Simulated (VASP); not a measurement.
# Lattice of HfW2 across functionals and dispersion corrections, part 2 of 3

Aim: relax HfW2 at several levels and hold each cell against experiment. The start is a cell from a database of measured crystal structures.

VASP 6.6.1, plane waves and PAW; the level of theory is named at each step.

Still holding for the runs below: The k-mesh is coarse for a metal.

So far. Step 2 (Relaxation with PBEsol): It ends with forces that vanish by symmetry and a pressure of -0.02 GPa. The volume lies -2.4 % from that of the database's start, which holds the thermal and zero-point expansion of its experiment. The conventional cell has a = 7.520 Å.

## 3. Relaxation with LDA

This step: LDA; plane waves and PAW (Hf_pv, W) (VASP 6.6.1).

LDA, the lowest rung, knows the local density alone.

Input file INCAR:

```
SYSTEM = HfW2
PREC = Accurate
ENCUT = 520
EDIFF = 1E-06
NELM = 100
ISMEAR = -1
SIGMA = 0.05
LREAL = .FALSE.
ALGO = Normal
GGA = CA
NBANDS = 28
LASPH = .TRUE.
LORBIT = 11
LWAVE = .FALSE.
LCHARG = .FALSE.
KPAR = 2
IBRION = 2
NSW = 60
ISIF = 3
EDIFFG = -0.01
```

Input file POSCAR:

```
HfW2
1.0
    0.0000000000      3.7912500000      3.7912500000
    3.7912500000      0.0000000000      3.7912500000
    3.7912500000      3.7912500000      0.0000000000
Hf W
2 4
Direct
    0.0000000000      0.0000000000      0.0000000000
    0.2500000000      0.2500000000      0.2500000000
    0.6250000000      0.6250000000      0.6250000000
    0.1250000000      0.6250000000      0.6250000000
    0.6250000000      0.6250000000      0.1250000000
    0.6250000000      0.1250000000      0.6250000000
```

Input file KPOINTS:

```
Automatic mesh
0
Gamma
6 6 6
0 0 0
```

The projector-augmented-wave data sets are Hf_pv and W (PBE family, release 64).

The run is started by

```
$ mpirun -np 2 vasp_std
```

Log:

```text
[banner, memory and clock lines left out]
running    2 mpi-ranks, on    1 nodes
 distrk:  each k-point on    1 cores,    2 groups
 distr:  one band on    1 cores,    1 groups

 POSCAR found type information on POSCAR HfW
 POSCAR found :  2 types and       6 ions
 [... a notice as in an earlier step ...]

 LDA part: xc-table for (Slater(with rela. corr.)+CA(PZ))
 , standard interpolation
 POSCAR, INCAR and KPOINTS ok, starting setup
 FFT: planning ... GRIDC
 FFT: planning ... GRID_SOFT
 FFT: planning ... GRID
 WAVECAR not read
 entering main loop
       N       E                     dE             d eps       ncg     rms          rms(c)
DAV:   1     0.175853587085E+03    0.17585E+03   -0.21549E+04   896   0.144E+03
DAV:   2    -0.590004664433E+02   -0.23485E+03   -0.22619E+03   996   0.382E+02
DAV:   3    -0.822325920939E+02   -0.23232E+02   -0.21936E+02  1280   0.767E+01
DAV:   4    -0.830784764461E+02   -0.84588E+00   -0.83534E+00  1224   0.139E+01
DAV:   5    -0.830986298205E+02   -0.20153E-01   -0.20110E-01  1296   0.228E+00    0.868E+01
DAV:   6    -0.802668699817E+02    0.28318E+01   -0.23372E+00  1024   0.839E+00    0.498E+01
DAV:   7    -0.792236000309E+02    0.10433E+01   -0.35567E+00   988   0.102E+01    0.570E+00
DAV:   8    -0.792093396255E+02    0.14260E-01   -0.22262E-01  1232   0.230E+00    0.176E+00
DAV:   9    -0.792059554794E+02    0.33841E-02   -0.37514E-02  1240   0.797E-01    0.118E+00
DAV:  10    -0.792050767458E+02    0.87873E-03   -0.29061E-03  1208   0.310E-01    0.166E-01
DAV:  11    -0.792050880726E+02   -0.11327E-04   -0.24585E-04  1224   0.102E-01    0.215E-01
DAV:  12    -0.792050837919E+02    0.42807E-05   -0.23380E-05  1296   0.266E-02    0.618E-03
DAV:  13    -0.792050839423E+02   -0.15043E-06   -0.12871E-06   788   0.703E-03
   1 F= -.79205084E+02 E0= -.79190637E+02  d E =-.792051E+02
 curvature:   0.00 expect dE= 0.000E+00 dE for cont linesearch  0.000E+00
 trial: gam= 0.00000 g(F)=  0.227E-49 g(S)=  0.882E+00 ort = 0.000E+00 (trialstep = 0.100E+01)
 search vector abs. value=  0.882E+00
 bond charge predicted
       N       E                     dE             d eps       ncg     rms          rms(c)
DAV:   1    -0.805644339906E+02   -0.13594E+01   -0.79665E+01   896   0.584E+01    0.331E+01
DAV:   2    -0.788853891415E+02    0.16790E+01   -0.33706E+00   896   0.121E+01    0.995E+00
DAV:   3    -0.783144886237E+02    0.57090E+00   -0.11815E+00   964   0.648E+00    0.332E+00
DAV:   4    -0.782565555845E+02    0.57933E-01   -0.15643E-01  1164   0.255E+00    0.286E+00
DAV:   5    -0.782541381942E+02    0.24174E-02   -0.11495E-02  1192   0.553E-01    0.989E-01
DAV:   6    -0.782544193216E+02   -0.28113E-03   -0.94140E-03  1216   0.375E-01    0.254E-01
DAV:   7    -0.782538452661E+02    0.57406E-03   -0.35049E-03  1252   0.252E-01    0.694E-02
DAV:   8    -0.782538488624E+02   -0.35963E-05   -0.92732E-05  1088   0.551E-02    0.621E-02
DAV:   9    -0.782538482148E+02    0.64761E-06   -0.53658E-06  1140   0.129E-02
   2 F= -.78253848E+02 E0= -.78242522E+02  d E =0.951236E+00
[...]
3 F= -.79323079E+02 E0= -.79308638E+02  d E =-.117996E+00
 curvature:  -0.12 expect dE=-0.195E-03 dE for cont linesearch -0.195E-03
 ZBRENT: interpolating
 opt :   0.2617  next Energy=   -79.323267 (dE=-0.118E+00)
 bond charge predicted
       N       E                     dE             d eps       ncg     rms          rms(c)
DAV:   1    -0.793235117098E+02   -0.43194E-03   -0.73536E-03   916   0.543E-01    0.325E-01
DAV:   2    -0.793233576872E+02    0.15402E-03   -0.36005E-04   968   0.116E-01    0.888E-02
DAV:   3    -0.793233069814E+02    0.50706E-04   -0.99627E-05  1004   0.552E-02    0.352E-02
DAV:   4    -0.793232983057E+02    0.86757E-05   -0.21957E-05  1116   0.303E-02    0.208E-02
DAV:   5    -0.793232982534E+02    0.52284E-07   -0.10045E-06   592   0.549E-03
   4 F= -.79323298E+02 E0= -.79308861E+02  d E =-.118214E+00
 curvature:  -0.11 expect dE=-0.447E-05 dE for cont linesearch -0.447E-05
 trial: gam=-0.00670 g(F)=  0.309E-50 g(S)=  0.401E-04 ort = 0.594E-02 (trialstep = 0.852E+00)
 search vector abs. value=  0.192E-08
 reached required accuracy - stopping structural energy minimisation
```

Run time: 71 s. Hardware: 2 MPI ranks of Intel Xeon Platinum 8259CL at 2.50GHz (Skylake/Cascade Lake), shared host; peak memory 0.44 GiB; 2.2 min of CPU time.

OUTCAR, selected parts (step 3):

```text
 Found     16 irreducible k-points:

   NELECT =      44.0000    total number of electrons

 E-fermi :   6.0583

 k-point     1 :       0.0000    0.0000    0.0000
  band No.  band energies     occupation
    ...
     14       2.9193      2.00000
     15       3.4251      2.00000
     16       3.4251      2.00000
     17       5.5079      1.99997
     18       5.5079      1.99997
     19       6.2857      0.02094
     20       6.2857      0.02094
     21       6.2857      0.02094
     22       7.2801      0.00000
     23       7.2801      0.00000
    ...

 k-point     2 :       0.1667    0.0000    0.0000
  band No.  band energies     occupation
    ...
     17       5.4658      1.99999
     18       5.4658      1.99999
     19       5.6701      1.99915
     20       5.9966      1.54872
     21       5.9966      1.54872
     22       7.2270      0.00000
     23       7.3248      0.00000
     24       7.3248      0.00000
     25       7.8315      0.00000
     26       7.8315      0.00000
    ...

  Total       -0.0407545     -0.0407545     -0.0407545      0.0000000     -0.0000000     -0.0000000
  in kB       -0.6225743     -0.6225743     -0.6225743      0.0000000     -0.0000000     -0.0000000
  external PRESSURE =      -0.6225743 kB  Pullay stress =       0.0000000 kB

  energy-cutoff  :      520.00
  volume of cell :      104.88
      direct lattice vectors                 reciprocal lattice vectors
     0.000000000  3.743014799  3.743014799    -0.133582160  0.133582160  0.133582160
     3.743014799  0.000000000  3.743014799     0.133582160 -0.133582160  0.133582160
     3.743014799  3.743014799  0.000000000     0.133582160  0.133582160 -0.133582160

 POSITION                                       TOTAL-FORCE (eV/Angst)
 -----------------------------------------------------------------------------------
      0.00000      0.00000      0.00000        -0.000000     -0.000000      0.000000
      1.87151      1.87151      1.87151         0.000000      0.000000     -0.000000
      4.67877      4.67877      4.67877         0.000000      0.000000     -0.000000
      4.67877      2.80726      2.80726         0.000000      0.000000     -0.000000
      2.80726      2.80726      4.67877         0.000000      0.000000     -0.000000
      2.80726      4.67877      2.80726         0.000000      0.000000     -0.000000
 -----------------------------------------------------------------------------------
    total drift:                               -0.000000     -0.000000      0.000000

  FREE ENERGIE OF THE ION-ELECTRON SYSTEM (eV)
  ---------------------------------------------------
  free  energy   TOTEN  =       -79.3232982534 eV

  energy  without entropy=      -79.2944246009  energy(sigma->0) =      -79.30886143

 total charge
# of ion       s       p       d       tot
------------------------------------------
    1        0.339   6.526   1.544   8.410
    2        0.339   6.526   1.544   8.410
    3        0.735   0.679   4.343   5.757
    4        0.735   0.679   4.343   5.757
    5        0.735   0.679   4.343   5.757
    6        0.735   0.679   4.343   5.757
--------------------------------------------------
tot          3.616  15.770  20.460  39.846

[... 9 parts as in an earlier step ...]

[... 5 further parts left out ...]
```

CONTCAR:

```
HfW2
   1.00000000000000
     0.0000000000000000    3.7430147988102034    3.7430147988102034
     3.7430147988102034    0.0000000000000000    3.7430147988102034
     3.7430147988102034    3.7430147988102034    0.0000000000000000
  Hf              W
     2     4
Direct
     0.0000000000000000    0.0000000000000000    0.0000000000000000
     0.2500000000000000    0.2500000000000000    0.2500000000000000
     0.6250000000000000    0.6250000000000000    0.6250000000000000
     0.1250000000000000    0.6250000000000000    0.6250000000000000
     0.6250000000000000    0.6250000000000000    0.1250000000000000
     0.6250000000000000    0.1250000000000000    0.6250000000000000
```

The PAW data sets were made with PBE, though LDA sets exist; this is a small mismatch.

The steps of the relaxation:

```csv
step,energy less that of the first step (eV),largest force (eV/Å),pressure (GPa),volume (Å³)
1,0.0000,0.0000,-8.89,108.99
2,0.9512,0.0000,34.16,93.85
3,-0.1180,0.0000,-0.40,105.03
4,-0.1182,0.0000,-0.06,104.88
```

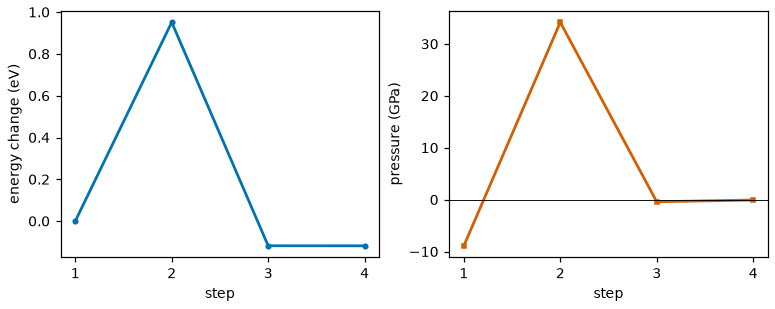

Energy and pressure along the relaxation.

```
conventional cell, symmetrised  before  after  change
                         a (Å)   7.582  7.486  -1.3 %
                         b (Å)   7.582  7.486  -1.3 %
                         c (Å)   7.582  7.486  -1.3 %
              volume (Å³/atom)   18.16  17.48  -3.8 %
```

The relaxed structure:

```xyz
6
Lattice="0.0000 3.7430 3.7430 3.7430 0.0000 3.7430 3.7430 3.7430 0.0000" Properties=species:S:1:pos:R:3 pbc="T T T"
Hf    0.0000    0.0000    0.0000
Hf    1.8715    1.8715    1.8715
W     4.6788    4.6788    4.6788
W     4.6788    2.8073    2.8073
W     2.8073    2.8073    4.6788
W     2.8073    4.6788    2.8073
```

Numbers from this step:

- free energy (TOTEN): -79.3233 eV
- energy at zero smearing: -79.3089 eV
- Fermi energy: 6.058 eV
- pressure: -0.06226 GPa

It ends at 17.48 Å³/atom, -3.8 % from the start, with -0.06 GPa left. The conventional cell has a = 7.486 Å.

## 4. Relaxation with PBE

This step: PBE; plane waves and PAW (Hf_pv, W) (VASP 6.6.1).

PBE, the usual starting point, adds the gradient of the density.

Edit INCAR of step 3 so:

```diff
@@ -9,3 +9,3 @@
 ALGO = Normal
-GGA = CA
+GGA = PE
 NBANDS = 28
```

POSCAR is that of step 3.

KPOINTS is that of step 3.

The run is started by

```
$ mpirun -np 2 vasp_std
```

Log:

```text
[banner, memory and clock lines left out]
running    2 mpi-ranks, on    1 nodes
[...]
LDA part: xc-table for (Slater+PW92), standard interpolation
 POSCAR, INCAR and KPOINTS ok, starting setup
[...]
entering main loop
       N       E                     dE             d eps       ncg     rms          rms(c)
DAV:   1     0.182204088055E+03    0.18220E+03   -0.21575E+04   896   0.144E+03
DAV:   2    -0.522322938273E+02   -0.23444E+03   -0.22576E+03   996   0.382E+02
DAV:   3    -0.754607757039E+02   -0.23228E+02   -0.21938E+02  1288   0.767E+01
DAV:   4    -0.763023032856E+02   -0.84153E+00   -0.83117E+00  1224   0.138E+01
[...]
DAV:  11    -0.729473152971E+02   -0.17214E-04   -0.29158E-04  1260   0.107E-01    0.270E-01
DAV:  12    -0.729473154323E+02   -0.13519E-06   -0.42341E-05  1328   0.339E-02    0.480E-03
DAV:  13    -0.729473152827E+02    0.14959E-06   -0.19623E-06   824   0.869E-03
   1 F= -.72947315E+02 E0= -.72933471E+02  d E =-.729473E+02
[...]
DAV:   8    -0.729384491097E+02   -0.30522E-06   -0.16803E-06   728   0.686E-03
   2 F= -.72938449E+02 E0= -.72924628E+02  d E =0.886617E-02
 trial-energy change:    0.008866  1 .order    0.008598   -0.010243    0.027439
 step:   0.2635(harm=  0.2718)  dis= 0.00000  next Energy=   -72.948660 (dE=-0.134E-02)
[...]
N       E                     dE             d eps       ncg     rms          rms(c)
DAV:   1    -0.729623866088E+02   -0.23938E-01   -0.47484E-01   896   0.434E+00    0.250E+00
DAV:   2    -0.729523887315E+02    0.99979E-02   -0.23146E-02   920   0.903E-01    0.664E-01
DAV:   3    -0.729491741893E+02    0.32145E-02   -0.63454E-03   996   0.432E-01    0.279E-01
DAV:   4    -0.729486343672E+02    0.53982E-03   -0.15384E-03  1080   0.243E-01    0.181E-01
DAV:   5    -0.729486397897E+02   -0.54225E-05   -0.78049E-05  1220   0.448E-02    0.159E-01
DAV:   6    -0.729486467973E+02   -0.70076E-05   -0.71375E-05  1216   0.381E-02    0.376E-02
DAV:   7    -0.729486441187E+02    0.26786E-05   -0.22214E-05  1196   0.169E-02    0.986E-03
DAV:   8    -0.729486438944E+02    0.22437E-06   -0.74477E-07   608   0.489E-03
   3 F= -.72948644E+02 E0= -.72934803E+02  d E =-.132861E-02
[...]
reached required accuracy - stopping structural energy minimisation
```

Wall time 65 s (2 MPI ranks); peak memory 0.52 GiB; 2 min of CPU time.

OUTCAR, selected parts (step 4):

```text
  Total        0.0016280      0.0016280      0.0016280      0.0000000      0.0000000      0.0000000
  in kB        0.0238336      0.0238336      0.0238336      0.0000000      0.0000000      0.0000000
  external PRESSURE =       0.0238336 kB  Pullay stress =       0.0000000 kB

 POSITION                                       TOTAL-FORCE (eV/Angst)
 -----------------------------------------------------------------------------------
      0.00000      0.00000      0.00000         0.000000      0.000000     -0.000000
      1.89824      1.89824      1.89824        -0.000000      0.000000      0.000000
      4.74561      4.74561      4.74561        -0.000000     -0.000000      0.000000
      4.74561      2.84736      2.84736        -0.000000     -0.000000      0.000000
      2.84736      2.84736      4.74561        -0.000000     -0.000000      0.000000
      2.84736      4.74561      2.84736        -0.000000     -0.000000      0.000000
 -----------------------------------------------------------------------------------
    total drift:                               -0.000000     -0.000000      0.000000

  FREE ENERGIE OF THE ION-ELECTRON SYSTEM (eV)
  ---------------------------------------------------
  free  energy   TOTEN  =       -72.9486438944 eV

  energy  without entropy=      -72.9209623218  energy(sigma->0) =      -72.93480311

[... 2 parts as in an earlier step ...]

[... 2 further parts left out ...]
[key lines of the parts left out:]
E-fermi :   5.9619
```

Step by step:

```
step  energy less that of the first step (eV)  largest force (eV/Å)  pressure (GPa)  volume (Å³)
   1                                   0.0000                0.0000            0.96       108.99
   2                                   0.0089                0.0000           -2.53       110.71
   3                                  -0.0013                0.0000            0.00       109.44
```

| conventional cell, symmetrised | before | after | change |
| --- | --- | --- | --- |
| a (Å) | 7.582 | 7.593 | +0.1 % |
| b (Å) | 7.582 | 7.593 | +0.1 % |
| c (Å) | 7.582 | 7.593 | +0.1 % |
| volume (Å³/atom) | 18.16 | 18.24 | +0.4 % |

The relaxed structure:

```xyz
6
Lattice="0.0000 3.7965 3.7965 3.7965 0.0000 3.7965 3.7965 3.7965 0.0000" Properties=species:S:1:pos:R:3 pbc="T T T"
Hf    0.0000    0.0000    0.0000
Hf    1.8982    1.8982    1.8982
W     4.7456    4.7456    4.7456
W     4.7456    2.8474    2.8474
W     2.8474    2.8474    4.7456
W     2.8474    4.7456    2.8474
```

It ends at 18.24 Å³/atom, +0.4 % from the start, with 0.00 GPa left. The conventional cell has a = 7.593 Å.

## 5. Relaxation with r2SCAN

This step: r2SCAN; plane waves and PAW (Hf_pv, W) (VASP 6.6.1).

r2SCAN adds the kinetic-energy density, costs more than a GGA and is run with LASPH.

Edit INCAR of step 4 so:

```diff
@@ -9,5 +9,5 @@
 ALGO = Normal
-GGA = PE
+METAGGA = R2SCAN
+LASPH = .TRUE.
 NBANDS = 28
-LASPH = .TRUE.
 LORBIT = 11
```

POSCAR is that of step 4.

KPOINTS is that of step 4.

The run is started by

```
$ mpirun -np 2 vasp_std
```

Log:

```text
[banner, memory and clock lines left out]
running    2 mpi-ranks, on    1 nodes
[...]
[... a notice as in an earlier step ...]

 LDA part: xc-table for (None), standard interpolation
 POSCAR, INCAR and KPOINTS ok, starting setup
[...]
entering main loop
       N       E                     dE             d eps       ncg     rms          rms(c)
DAV:   1    -0.331777275189E+02   -0.33178E+02   -0.22542E+04   896   0.151E+03
DAV:   2    -0.276583815170E+03   -0.24341E+03   -0.23403E+03   988   0.400E+02
DAV:   3    -0.302082406421E+03   -0.25499E+02   -0.24101E+02  1328   0.818E+01
DAV:   4    -0.302949168695E+03   -0.86676E+00   -0.85492E+00  1192   0.141E+01
[...]
DAV:  15    -0.297234205936E+03    0.12813E-05   -0.60196E-07   704   0.431E-03    0.116E-02
DAV:  16    -0.297234204676E+03    0.12599E-05   -0.16955E-06   840   0.464E-03    0.397E-03
DAV:  17    -0.297234204761E+03   -0.85127E-07   -0.18776E-07   640   0.308E-03
   1 F= -.29723420E+03 E0= -.29722161E+03  d E =-.297234E+03
[...]
2 F= -.29717336E+03 E0= -.29716118E+03  d E =0.608437E-01
 trial-energy change:    0.060844  1 .order    0.061988   -0.062950    0.186925
 step:   0.2572(harm=  0.2519)  dis= 0.00000  next Energy=  -297.242319 (dE=-0.811E-02)
[...]
N       E                     dE             d eps       ncg     rms          rms(c)
DAV:   1    -0.297302955667E+03   -0.12959E+00   -0.28474E+00   896   0.110E+01    0.708E+00
DAV:   2    -0.297264782710E+03    0.38173E-01   -0.16086E-01   904   0.246E+00    0.173E+00
DAV:   3    -0.297246970361E+03    0.17812E-01   -0.32456E-02   988   0.942E-01    0.876E-01
DAV:   4    -0.297242396559E+03    0.45738E-02   -0.11780E-02   988   0.673E-01    0.392E-01
DAV:   5    -0.297242460661E+03   -0.64102E-04   -0.85463E-04  1264   0.144E-01    0.399E-01
DAV:   6    -0.297242460414E+03    0.24718E-06   -0.54778E-04  1148   0.910E-02    0.613E-02
DAV:   7    -0.297242449089E+03    0.11325E-04   -0.11288E-04  1180   0.429E-02    0.463E-02
DAV:   8    -0.297242452495E+03   -0.34057E-05   -0.93217E-06  1296   0.141E-02    0.861E-03
DAV:   9    -0.297242453037E+03   -0.54260E-06   -0.27864E-07   584   0.316E-03
   3 F= -.29724245E+03 E0= -.29722994E+03  d E =-.824828E-02
[...]
reached required accuracy - stopping structural energy minimisation
```

Elapsed: 4.4 min, on 2 MPI ranks; peak memory 0.55 GiB.

From OUTCAR (step 5):

```text
  Total       -0.0145126     -0.0145126     -0.0145126      0.0000000      0.0000000      0.0000000
  in kB       -0.2154958     -0.2154958     -0.2154958      0.0000000      0.0000000      0.0000000
  external PRESSURE =      -0.2154958 kB  Pullay stress =       0.0000000 kB

 POSITION                                       TOTAL-FORCE (eV/Angst)
 -----------------------------------------------------------------------------------
      0.00000      0.00000      0.00000        -0.000000     -0.000000     -0.000000
      1.88929      1.88929      1.88929         0.000000      0.000000      0.000000
      4.72323      4.72323      4.72323         0.000000     -0.000000      0.000000
      4.72323      2.83394      2.83394         0.000000     -0.000000      0.000000
      2.83394      2.83394      4.72323         0.000000     -0.000000      0.000000
      2.83394      4.72323      2.83394         0.000000     -0.000000      0.000000
 -----------------------------------------------------------------------------------
    total drift:                               -0.000000     -0.000000      0.000000

  FREE ENERGIE OF THE ION-ELECTRON SYSTEM (eV)
  ---------------------------------------------------
  free  energy   TOTEN  =      -297.2424530372 eV

  energy  without entropy=     -297.2174215739  energy(sigma->0) =     -297.22993731

[... 2 parts as in an earlier step ...]

[... 2 further parts left out ...]
[key lines of the parts left out:]
E-fermi :   5.9311
```

(Continued in part 3 of 3.)

[Lines on the potential files, build, host, timing and source positions are cut from VASP's logs without a mark.]

[Logs are printed without paths, hosts, clocks, repeated set-up lines and the standing remarks that a program may print on its own settings, such as how far it seeks lower states.]

[Hosts, paths, dates, database ids (printed as entryN), source tags and the programs' standing remarks are cut or masked in the printed files.]

[A measured line is paired with the nearest computed mode of its activity, which favours agreement.]

[In band tables of VASP the shares of atoms and orbitals are scaled to a sum of 1 inside the atoms' spheres.]
